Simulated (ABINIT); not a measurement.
# Tl: how the functional changes the phonons

Tl, hexagonal, space group P6₃/mmc (No. 194). Each set was computed in ABINIT at the lattice constants that its functional gives at zero pressure. Both runs share their settings: phonons by linear response on a 3 × 3 × 2 mesh of wavevectors (a plane-wave cutoff of 735 eV and 9 × 9 × 6 k-points).

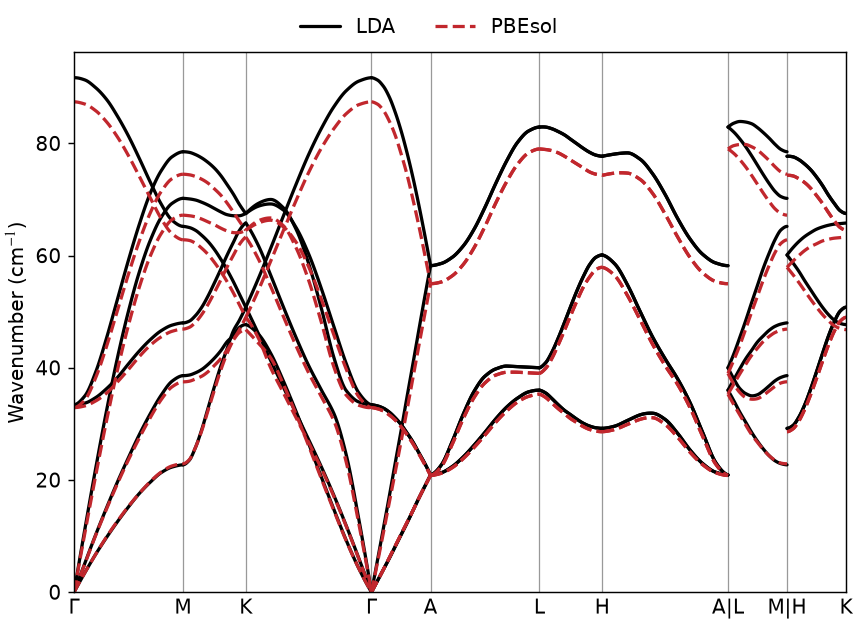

| functional | lattice constants | highest frequency on the path |
| --- | --- | --- |
| LDA | a = 3.403 Å and c = 5.433 Å | 91.7 cm⁻¹ |
| PBEsol | a = 3.460 Å and c = 5.515 Å | 87.4 cm⁻¹ |

LDA has the smaller cell and the higher top frequency, PBEsol the larger cell and the lower: 5.0 % more volume goes with a top frequency 4.7 % lower. At H the lowest branch lies at 29.2 cm⁻¹ (LDA) and 28.6 cm⁻¹ (PBEsol).

Measured cost of this study's runs, whether or not they are used above (ABINIT, Tl, 2 atoms, k-mesh 9×9×6, cutoff 27 Ha), on shared hosts:

| run | level | q-mesh | hardware | wall time |
| --- | --- | --- | --- | --- |
| single point | LDA | – | 16 MPI ranks of Arm Neoverse V2 | 5 s |
| phonons by linear response | LDA | 3×3×2 | 16 MPI ranks of Arm Neoverse V2 | 5.6 min |
| phonon dispersion | LDA | 3×3×2 | 1 thread of Arm Neoverse V2 | 0.53 s |
| single point | PBEsol | – | 16 MPI ranks of Arm Neoverse V2 | 6.8 s |
| phonons by linear response | PBEsol | 3×3×2 | 16 MPI ranks of Arm Neoverse V2 | 7 min |
| phonon dispersion | PBEsol | 3×3×2 | 1 thread of Arm Neoverse V2 | 0.56 s |

Each time is that of one step. Some steps read the files of earlier runs, which need not all be listed here.
